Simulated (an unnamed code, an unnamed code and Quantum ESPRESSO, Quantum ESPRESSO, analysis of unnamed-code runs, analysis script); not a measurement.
**V_N in AlN (P6_3mc): one cell, two programs (unnamed code and Quantum ESPRESSO)**

Aim: the levels of V_N in AlN (P6_3mc) from two independent programs, on the same model: a cell of 72 host atoms with 1 N taken out. One script applies the same correction to both.

Program: the unnamed code and Quantum ESPRESSO. Level of theory: two programs on one cell. Results are calculated unless marked as measured.

### 1. The structure

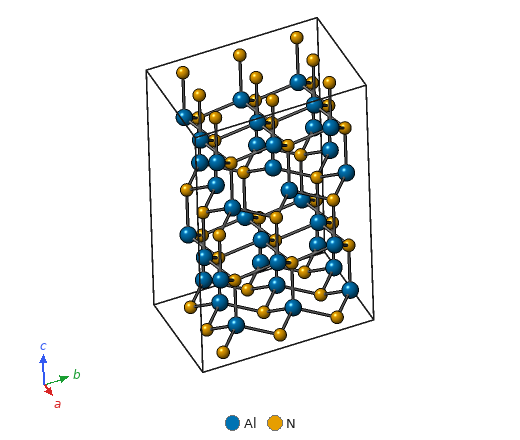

Start, viewed slightly off an axis; aluminium blue, nitrogen orange. Some periodic images of atoms are drawn too.

The cell holds 71 atoms: 36 Al and 35 N. Its edges and angles: a = 9.345 Å, b = 9.345 Å, c = 9.978 Å, α = 90.0°, β = 90.0°, γ = 120.0°. It derives from AlN (space group P6_3mc). Nearest the centre at fractional (0.556, 0.444, 0.440): Al26 at 1.89 Å, Al57 at 1.89 Å, Al34 at 1.89 Å, Al33 at 1.90 Å, N32 at 3.08 Å, N63 at 3.08 Å, N28 at 3.08 Å, N59 at 3.08 Å.

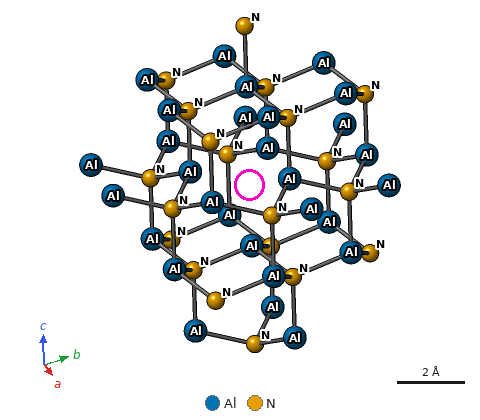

The atoms within 5 Å of the centre. A ring marks the centre wherever it is empty.

Coordinates:

```
CELL_PARAMETERS angstrom
9.34497 0.00000 0.00000
-4.67248 8.09298 0.00000
0.00000 0.00000 9.97783
ATOMIC_POSITIONS crystal
Al 0.22222 0.11111 0.24956
Al 0.11111 0.22222 0.49956
N 0.22222 0.11111 0.44044
N 0.11111 0.22222 0.19044
Al 0.22222 0.11111 0.74956
Al 0.11111 0.22222 0.99956
N 0.22222 0.11111 0.94044
N 0.11111 0.22222 0.69044
Al 0.22222 0.44444 0.24956
Al 0.11111 0.55556 0.49956
N 0.22222 0.44444 0.44044
N 0.11111 0.55556 0.19044
Al 0.22222 0.44444 0.74956
Al 0.11111 0.55556 0.99956
N 0.22222 0.44444 0.94044
N 0.11111 0.55556 0.69044
Al 0.22222 0.77778 0.24956
Al 0.11111 0.88889 0.49956
N 0.22222 0.77778 0.44044
N 0.11111 0.88889 0.19044
Al 0.22222 0.77778 0.74956
Al 0.11111 0.88889 0.99956
N 0.22222 0.77778 0.94044
N 0.11111 0.88889 0.69044
Al 0.55556 0.11111 0.24956
Al 0.44444 0.22222 0.49956
N 0.55556 0.11111 0.44044
N 0.44444 0.22222 0.19044
Al 0.55556 0.11111 0.74956
Al 0.44444 0.22222 0.99956
N 0.55556 0.11111 0.94044
N 0.44444 0.22222 0.69044
Al 0.55556 0.44444 0.24956
Al 0.44444 0.55556 0.49956
N 0.44444 0.55556 0.19044
Al 0.55556 0.44444 0.74956
Al 0.44444 0.55556 0.99956
N 0.55556 0.44444 0.94044
N 0.44444 0.55556 0.69044
Al 0.55556 0.77778 0.24956
Al 0.44444 0.88889 0.49956
N 0.55556 0.77778 0.44044
N 0.44444 0.88889 0.19044
Al 0.55556 0.77778 0.74956
Al 0.44444 0.88889 0.99956
N 0.55556 0.77778 0.94044
N 0.44444 0.88889 0.69044
Al 0.88889 0.11111 0.24956
Al 0.77778 0.22222 0.49956
N 0.88889 0.11111 0.44044
N 0.77778 0.22222 0.19044
Al 0.88889 0.11111 0.74956
Al 0.77778 0.22222 0.99956
N 0.88889 0.11111 0.94044
N 0.77778 0.22222 0.69044
Al 0.88889 0.44444 0.24956
Al 0.77778 0.55556 0.49956
N 0.88889 0.44444 0.44044
N 0.77778 0.55556 0.19044
Al 0.88889 0.44444 0.74956
Al 0.77778 0.55556 0.99956
N 0.88889 0.44444 0.94044
N 0.77778 0.55556 0.69044
Al 0.88889 0.77778 0.24956
Al 0.77778 0.88889 0.49956
N 0.88889 0.77778 0.44044
N 0.77778 0.88889 0.19044
Al 0.88889 0.77778 0.74956
Al 0.77778 0.88889 0.99956
N 0.88889 0.77778 0.94044
N 0.77778 0.88889 0.69044
```

Known beforehand: the electronic dielectric constant, (4.51, 4.51, 4.73) along x, y and z, and the static one, (8.19, 8.19, 9.69) along x, y and z, from a response run on this crystal (DFPT, PBEsol, ph.x of Quantum ESPRESSO) at that run's own cell.

The cell's shortest repeat is 9.3 Å.

### 2. The unnamed code: the charge states

Each charge needs its own total energy at its own relaxed structure. The first state starts from small random displacements of the atoms near the defect, and the others from the structure of a charge already relaxed. A uniform background keeps charged cells neutral.

Method: plane-wave PAW DFT, PBEsol. One state in full; the table below says how the others differ.

Contents of input.yaml:

```yaml
crystal:
  lattice:
    - [9.3449670082, 8.62e-08, 0.0]
    - [-4.6724835787, 8.0929787835, 0.0]
    - [0.0, 0.0, 9.9778324024]
  atoms:
    - { symbol: Al, position: [0.2222222222, 0.1111111111, 0.249560765] }
    - { symbol: Al, position: [0.1111111111, 0.2222222222, 0.499560765] }
    - { symbol: "N", position: [0.228320073, 0.1135510431, 0.43987042] }
    - { symbol: "N", position: [0.1111111111, 0.2222222222, 0.190439235] }
    - { symbol: Al, position: [0.2222222222, 0.1111111111, 0.749560765] }
    - { symbol: Al, position: [0.1111111111, 0.2222222222, 0.999560765] }
    - { symbol: "N", position: [0.2222222222, 0.1111111111, 0.940439235] }
    - { symbol: "N", position: [0.1111111111, 0.2222222222, 0.690439235] }
    - { symbol: Al, position: [0.2222222222, 0.4444444444, 0.249560765] }
    - { symbol: Al, position: [0.1111111111, 0.5555555556, 0.499560765] }
    - { symbol: "N", position: [0.2199314894, 0.4383333748, 0.4406113397] }
    - { symbol: "N", position: [0.1111111111, 0.5555555556, 0.190439235] }
    - { symbol: Al, position: [0.2222222222, 0.4444444444, 0.749560765] }
    - { symbol: Al, position: [0.1111111111, 0.5555555556, 0.999560765] }
    - { symbol: "N", position: [0.2222222222, 0.4444444444, 0.940439235] }
    - { symbol: "N", position: [0.1111111111, 0.5555555556, 0.690439235] }
    - { symbol: Al, position: [0.2222222222, 0.7777777778, 0.249560765] }
    - { symbol: Al, position: [0.1111111111, 0.8888888889, 0.499560765] }
    - { symbol: "N", position: [0.2222222222, 0.7777777778, 0.440439235] }
    - { symbol: "N", position: [0.1111111111, 0.8888888889, 0.190439235] }
    - { symbol: Al, position: [0.2222222222, 0.7777777778, 0.749560765] }
    - { symbol: Al, position: [0.1111111111, 0.8888888889, 0.999560765] }
    - { symbol: "N", position: [0.2222222222, 0.7777777778, 0.940439235] }
    - { symbol: "N", position: [0.1111111111, 0.8888888889, 0.690439235] }
    - { symbol: Al, position: [0.5555555556, 0.1111111111, 0.249560765] }
    - { symbol: Al, position: [0.4438832304, 0.2268479314, 0.501507262] }
    - { symbol: "N", position: [0.5519090722, 0.1135666106, 0.4398872826] }
    - { symbol: "N", position: [0.4442766263, 0.2262934605, 0.1872851674] }
    - { symbol: Al, position: [0.5555555556, 0.1111111111, 0.749560765] }
    - { symbol: Al, position: [0.4444444444, 0.2222222222, 0.999560765] }
    - { symbol: "N", position: [0.5555555556, 0.1111111111, 0.940439235] }
    - { symbol: "N", position: [0.4411443662, 0.2162143423, 0.6915743463] }
    - { symbol: Al, position: [0.5568878162, 0.4472801258, 0.2451093899] }
    - { symbol: Al, position: [0.4419462849, 0.5570213598, 0.4957475936] }
    - { symbol: "N", position: [0.4411879096, 0.5582330711, 0.189071057] }
    - { symbol: Al, position: [0.5592784624, 0.450358771, 0.7483018629] }
    - { symbol: Al, position: [0.4444444444, 0.5555555556, 0.999560765] }
    - { symbol: "N", position: [0.5555555556, 0.4444444444, 0.940439235] }
    - { symbol: "N", position: [0.447771931, 0.5528417423, 0.6914481471] }
    - { symbol: Al, position: [0.5555555556, 0.7777777778, 0.249560765] }
    - { symbol: Al, position: [0.4444444444, 0.8888888889, 0.499560765] }
    - { symbol: "N", position: [0.5515779836, 0.77317406, 0.4433896464] }
    - { symbol: "N", position: [0.4444444444, 0.8888888889, 0.190439235] }
    - { symbol: Al, position: [0.5555555556, 0.7777777778, 0.749560765] }
    - { symbol: Al, position: [0.4444444444, 0.8888888889, 0.999560765] }
    - { symbol: "N", position: [0.5555555556, 0.7777777778, 0.940439235] }
    - { symbol: "N", position: [0.4444444444, 0.8888888889, 0.690439235] }
    - { symbol: Al, position: [0.8888888889, 0.1111111111, 0.249560765] }
    - { symbol: Al, position: [0.7777777778, 0.2222222222, 0.499560765] }
    - { symbol: "N", position: [0.8888888889, 0.1111111111, 0.440439235] }
    - { symbol: "N", position: [0.7777777778, 0.2222222222, 0.190439235] }
    - { symbol: Al, position: [0.8888888889, 0.1111111111, 0.749560765] }
    - { symbol: Al, position: [0.7777777778, 0.2222222222, 0.999560765] }
    - { symbol: "N", position: [0.8888888889, 0.1111111111, 0.940439235] }
    - { symbol: "N", position: [0.7777777778, 0.2222222222, 0.690439235] }
    - { symbol: Al, position: [0.8888888889, 0.4444444444, 0.249560765] }
    - { symbol: Al, position: [0.7765141506, 0.5533320045, 0.5042339139] }
    - { symbol: "N", position: [0.886130508, 0.4425697249, 0.4448990845] }
    - { symbol: "N", position: [0.7756401345, 0.5518998294, 0.1944684967] }
    - { symbol: Al, position: [0.8888888889, 0.4444444444, 0.749560765] }
    - { symbol: Al, position: [0.7777777778, 0.5555555556, 0.999560765] }
    - { symbol: "N", position: [0.8888888889, 0.4444444444, 0.940439235] }
    - { symbol: "N", position: [0.7802415049, 0.5613766366, 0.6888132119] }
    - { symbol: Al, position: [0.8888888889, 0.7777777778, 0.249560765] }
    - { symbol: Al, position: [0.7777777778, 0.8888888889, 0.499560765] }
    - { symbol: "N", position: [0.8879097092, 0.7722897202, 0.4388377793] }
    - { symbol: "N", position: [0.7777777778, 0.8888888889, 0.190439235] }
    - { symbol: Al, position: [0.8888888889, 0.7777777778, 0.749560765] }
    - { symbol: Al, position: [0.7777777778, 0.8888888889, 0.999560765] }
    - { symbol: "N", position: [0.8888888889, 0.7777777778, 0.940439235] }
    - { symbol: "N", position: [0.7777777778, 0.8888888889, 0.690439235] }
total_charge: -1
basis:
  ecutwfc: 420
  xc_grid: 2
hamiltonian:
  xc: pbesol
  pseudopotentials: { kind: paw, paw: { folder: soft_1 }, xc_functional: pbe }
kpoints:
  mp_grid: { grid: [1, 1, 1], shift: [0.25, 0.25, 0.25] }
scf:
  occupations: { method: fermi_dirac, width: 0.01 }
  max_iter: 200
output:
  forces: true
  eigenvalues: unsolved
  write_density: true
  write_potential: true
  volumetric_format: npy
relax:
  f_tol: 0.02
  max_steps: 70
```

The run is started by

```bash
$ dft run input.yaml --threads 4 --pin off --max-ram 16015MiB --backend cpu --events-out ev --progress --plain --runs-dir out
```

Numbers of over 12 decimals in the logs are rounded to 6 here.

Output:

```text
[... repeated set-up lines and file paths are left out, and long positions are rounded to six places ...]
settings of this run that can trade accuracy for cost: output.eigenvalues: unsolved. Do not mix this run's numbers with those of runs without the same settings; the input reference describes each key
The last accepted step is kept in <dir> (removed where the run ends without a failure and the disk answers)
Engine: dft, x86_64-unknown-linux-gnu
Pseudopotentials: kind: paw
Pseudopotential: Al, paw, valence charge 3, recommended cutoff 420 eV (normal), soft_1/Al.paw
Pseudopotential: N, paw, valence charge 5, recommended cutoff 420 eV (normal), soft_1/N.paw
Functional definition: PBEsol
  exchange = pbesol_x
  correlation = pbesol_c
Crystal: 71 atoms, lattice volume = 754.610 Å³
Basis set: ecut = 420 eV, 14781 PW (Γ), exchange–correlation on 128×128×144 points (8 copies of the dense FFT grid, shifted against one another)
[...]
atoms:
    - { symbol: Al, position: [0.220585, 0.107866, 0.249162] }
    - { symbol: Al, position: [0.113287, 0.223913, 0.498780] }
    - { symbol: N, position: [0.216626, 0.106186, 0.439242] }
    [... 22 atoms left out ...]
    - { symbol: Al, position: [0.445759, 0.231922, 0.480970] }
    - { symbol: N, position: [0.554763, 0.110198, 0.439135] }
    [... 5 atoms left out ...]
    - { symbol: Al, position: [0.539926, 0.421028, 0.255146] }
    - { symbol: Al, position: [0.469020, 0.562534, 0.504483] }
    [... 1 atom left out ...]
    - { symbol: Al, position: [0.559814, 0.450622, 0.744488] }
    [... 2 atoms left out ...]
    - { symbol: N, position: [0.442803, 0.558868, 0.696228] }
    [... 17 atoms left out ...]
    - { symbol: Al, position: [0.767156, 0.567446, 0.508742] }
    [... 1 atom left out ...]
    - { symbol: N, position: [0.768987, 0.549732, 0.193991] }
    [... 3 atoms left out ...]
    - { symbol: N, position: [0.786899, 0.560922, 0.699790] }
    [... 8 atoms left out ...]
settings of this run that can trade accuracy for cost: output.eigenvalues: unsolved. Do not mix this run's numbers with those of runs without the same settings; the input reference describes each key
[key lines of the parts left out:]
SCF converged after 5 iterations
Free energy (F): -32220.834241 eV
Fermi energy:    10.528183 eV
```

It took 63 s on 4 threads of Intel Xeon Platinum 8488C (Sapphire Rapids), shared host; peak memory 1.2 GiB; 3.9 min of CPU time.

The runs, on 4 threads of Intel Xeon Platinum 8488C (Sapphire Rapids), shared host:

```csv
charge,moment held (μB),k-points,occupations,outcome,force calls,largest force component (eV/Å),time
−1,no spin,"one point at (¼, ¼, ¼)",fixed,not converged,-,-,24 s
−1,no spin,"one point at (¼, ¼, ¼)",0.01 eV wide,converged,18,0.0089,63 s
+1,no spin,"one point at (¼, ¼, ¼)",fixed,converged,6,0.0059,20 s
+3,no spin,"one point at (¼, ¼, ¼)",fixed,converged,7,0.0089,26 s
+2,1,"one point at (¼, ¼, ¼)",fixed,converged,8,0.0084,60 s
0,1,"one point at (¼, ¼, ¼)",fixed,converged,5,0.015,36 s
```

### 3. Quantum ESPRESSO: the charge states

Each charge needs its own total energy at its own relaxed structure. Quantum ESPRESSO starts from the structures that the unnamed code relaxed in the same cell. A uniform background keeps charged cells neutral.

Method: Quantum ESPRESSO plane-wave DFT, PBEsol, GBRV 1.5 PBEsol potentials. One state in full; the table below says how the others differ.

Contents of pw.in:

```
&CONTROL
  calculation = 'relax'
  prefix = 'pwscf'
  outdir = './tmp'
  pseudo_dir = './pseudo'
  tprnfor = .true.
  disk_io = 'low'
  nstep = 70
  forc_conv_thr = 0.00078
  etot_conv_thr = 0.0001
/
&SYSTEM
  ibrav = 0
  nat = 71
  ntyp = 2
  ecutwfc = 40
  ecutrho = 324
  nbnd = 146
  occupations = 'smearing'
  smearing = 'fd'
  degauss = 0.00073499
  tot_charge = -1
  nosym = .true.
/
&ELECTRONS
  conv_thr = 7d-08
  electron_maxstep = 100
  mixing_beta = 0.5
/
&IONS
  ion_dynamics = 'bfgs'
/
ATOMIC_SPECIES
Al    26.9815 al_pbesol_v1.uspp.F.UPF
N     14.0070 n_pbesol_v1.2.uspp.F.UPF
CELL_PARAMETERS angstrom
   9.3449669604   -0.0000000009    0.0000000000
  -4.6724836302    8.0929788684    0.0000000000
   0.0000000000    0.0000000000    9.9778324024
ATOMIC_POSITIONS crystal
Al     0.2205845885    0.1078660860    0.2491620200
Al     0.1132867672    0.2239134726    0.4987803655
[... 8 atom lines left out ...]
N      0.2312085423    0.4484598160    0.4440289527
[... 14 atom lines left out ...]
Al     0.4457591490    0.2319216619    0.4809697746
N      0.5547625054    0.1101982664    0.4391352341
[... 4 atom lines left out ...]
N      0.4478253229    0.2291563974    0.6800338043
Al     0.5399256078    0.4210275791    0.2551457222
Al     0.4690203252    0.5625340075    0.5044831991
N      0.4456980908    0.5516623292    0.1914091806
Al     0.5598135013    0.4506222825    0.7444883945
[... 2 atom lines left out ...]
N      0.4428033145    0.5588684121    0.6962283347
[... 17 atom lines left out ...]
Al     0.7671564330    0.5674459399    0.5087418259
N      0.8825914215    0.4492491711    0.4440583005
N      0.7689865232    0.5497315468    0.1939908232
[... 11 atom lines left out ...]
N      0.7789375642    0.8901487186    0.6918673061
K_POINTS crystal
1
0.25 0.25 0.25 1.0
```

Contents of pp_potential.in:

```
&INPUTPP
  prefix = 'pwscf'
  outdir = './tmp'
  filplot = 'potential.dat'
  plot_num = 11
/
&PLOT
  nfile = 1
  filepp(1) = 'potential.dat'
  iflag = 3
  output_format = 6
  fileout = 'potential.cube'
/
```

The run is started by

```bash
$ OMP_NUM_THREADS=1 mpirun -n 4 pw.x -in pw.in > pw.out
$ OMP_NUM_THREADS=1 mpirun -n 4 pp.x -in pp_potential.in > pp_potential.out
```

Output:

```text
[shortened: banners, details of potentials and solvers, and blank lines are left out]
     bravais-lattice index     =            0
     lattice parameter (alat)  =      17.6594  a.u.
     unit-cell volume          =    5092.3586 (a.u.)^3
     number of atoms/cell      =           71
     number of atomic types    =            2
     number of electrons       =       284.00
     number of Kohn-Sham states=          146
     kinetic-energy cutoff     =      40.0000  Ry
     charge density cutoff     =     324.0000  Ry
     scf convergence threshold =      7.0E-08
     mixing beta               =       0.5000
     number of iterations used =            8  plain     mixing
     energy convergence thresh.=      1.0E-04
     force convergence thresh. =      7.8E-04
     Exchange-correlation= SLA  PW   PSX  PSC
                           (   1   4  10   8   0   0   0)
     nstep                     =           70
     crystal axes: (cart. coord. in units of alat)
[...]
new trust radius        =       0.0012535360 bohr
[...]
ATOMIC_POSITIONS (crystal)
Al               0.2205854291        0.1078566830        0.2491692457
[...]
Self-consistent Calculation
[...]
k = 0.2500 0.4330 0.2341 ( 21770 PWs)   bands (ev):
    -7.9816  -7.6808  -7.6084  -7.5084  -7.2482  -7.1332  -6.8218  -6.7862
[...]
the Fermi energy is    10.5655 ev
!    total energy              =    -949.75572980 Ry
[...]
convergence has been achieved in   5 iterations
     Forces acting on atoms (cartesian axes, Ry/au):
     atom    1 type  1   force =    -0.00002777   -0.00009466   -0.00000857
[...]
Total force =     0.001230     Total SCF correction =     0.000044
[...]
bfgs converged in   3 scf cycles and   2 bfgs steps
[...]
End of BFGS Geometry Optimization
     Final energy             =    -949.7557297956 Ry
[...]
ATOMIC_POSITIONS (crystal)
Al               0.2205819924        0.1078447182        0.2491747809
[...]
JOB DONE.
```

The runs, on 4 MPI ranks of Intel Xeon Platinum 8488C (Sapphire Rapids), shared host:

```csv
charge,moment held (μB),k-points,occupations,outcome,force calls,largest force component (eV/Å)
−1,no spin,"one point at (¼, ¼, ¼)",0.01 eV wide,converged,3,0.013
+1,no spin,"one point at (¼, ¼, ¼)",fixed,converged,3,0.014
+3,no spin,"one point at (¼, ¼, ¼)",fixed,converged,2,0.019
+2,1,"one point at (¼, ¼, ¼)",fixed,converged,2,0.018
0,1,"one point at (¼, ¼, ¼)",fixed,converged,4,0.012
```

### 4. Corrections

A charged cell interacts with its periodic copies and the background. The energy of a point charge, screened by the host's static dielectric constant, removes the leading part. The potential at far atoms (Gaussian weight of 0.7 Å), less the host's and less the model's, gives a shift, which enters times the charge. Each program has its own host run, band edges and elemental references.

unnamed code, by state, in eV:

```csv
charge,moment (μB),"energy over the host, electrons at the valence top",point-charge term,shift at far sites,its spread,correction
−1,0,387.932,0.261,-0.055,0.030,0.316
+1,0,381.219,0.261,-0.128,0.022,0.133
+3,0,379.597,2.348,-0.287,0.127,1.488
+2,1,380.532,1.044,-0.201,0.064,0.642
0,1,384.563,0.000,-0.091,0.014,0.000
```

Quantum ESPRESSO, by state, in eV:

```csv
charge,moment (μB),"energy over the host, electrons at the valence top",point-charge term,shift at far sites,its spread,correction
−1,0,282.776,0.261,-0.052,0.037,0.313
+1,0,276.125,0.261,-0.131,0.022,0.130
+3,0,274.569,2.348,-0.301,0.128,1.446
+2,1,275.474,1.044,-0.210,0.065,0.623
0,1,279.438,0.000,-0.089,0.017,0.000
```

### 5. Side by side

Gap and levels in eV, each from its own valence top; in brackets without the correction:

```csv
program,gap,(+3/+2),(+2/+1),(+1/0),(0/−1)
unnamed code,4.084,0.090 (0.936),0.177 (0.686),3.212 (3.344),3.685 (3.369)
Quantum ESPRESSO,4.075,0.083 (0.905),0.157 (0.650),3.184 (3.314),3.651 (3.338)
```

Formation energies in eV, Fermi level at the valence top, the exchanged atoms taken from or given to their elements:

```csv
charge,unnamed code,Quantum ESPRESSO,difference
+3,2.608,2.713,0.105
+2,2.698,2.796,0.098
+1,2.875,2.953,0.078
0,6.086,6.136,0.050
−1,9.771,9.787,0.016
```

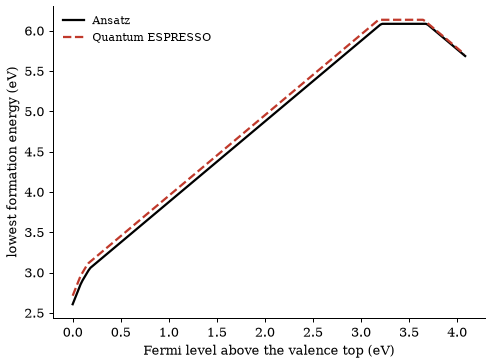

Lowest formation energy against the Fermi level, by program.

### 6. What came out

```json
{"difference in the gap": "0.009 eV", "largest difference in a level": "0.034 eV", "largest difference in a formation energy": "0.105 eV"}
```

In words: The corrected levels differ by at most 0.034 eV, at (0/−1), the gaps by 0.009 eV and the formation energies by 0.105 eV. The unnamed code gives (+1/0) at 3.21 and (0/−1) at 3.68 eV above the valence top and, in doubt (see the remarks), (+3/+2) at 0.09 and (+2/+1) at 0.18 eV, in a gap of 4.08 eV (charges −1 to +3 were run). Quantum ESPRESSO gives (+1/0) at 3.18 and (0/−1) at 3.65 eV above the valence top and, in doubt (see the remarks), (+3/+2) at 0.08 and (+2/+1) at 0.16 eV, in a gap of 4.08 eV (charges −1 to +3 were run). From the first structures the second relaxations gained under 0.001 eV. The remarks that follow take the numbers of the unnamed code. (+3/+2) lies within 0.15 eV of a band edge, inside the error of the method. At this k-point the host supercell misses the unit cell's energy on a dense mesh by 0.016 eV an atom, so the levels may move on a mesh. The largest move off an ideal site is 0.1 Å at charge +1 and 0.6 Å at +3; each charge was relaxed from one start, so a lower structure may have been missed. The potential shift scatters over the far sites; times the charge that is up to 0.38 eV, a measure of how far the corrections hold. Under Al-rich conditions the lowest formation energy of the charges run is negative for Fermi levels from 0.00 to 0.12 eV. The elemental reference is the N2 molecule, taken at 0 K, with no correction of the binding and no zero-point energy. Core time for the states listed: 15 min with the unnamed code, the first from displaced ideal sites and the others chained to it, on shared hosts. Agreement tests the programs, not the model: both share the functional (unnamed code's PAW files were made with PBE), the cell, the sampling and the correction. What this leaves open: one k-point off the zone centre stands for the whole zone; the host was not tested for a distortion of lower energy; PBEsol makes the gap too small and tends to spread out bound carriers.

[Logs are printed without paths, hosts, clocks, repeated set-up lines and the standing remarks that a program may print on its own settings, such as how far it seeks lower states.]

[Hosts, paths, dates, database ids (printed as entryN), source tags and the programs' standing remarks are cut or masked in the printed files.]

[Where a table of states has a column of steps, it counts the stored structures, which are thinned; the runs took as many ionic steps or more.]

[For some hosts the program warned that the k-mesh of the response run may be too coarse for force constants and the static dielectric constant; such warnings are not shown here.]

[This study's Quantum ESPRESSO runs used version 7.5.]
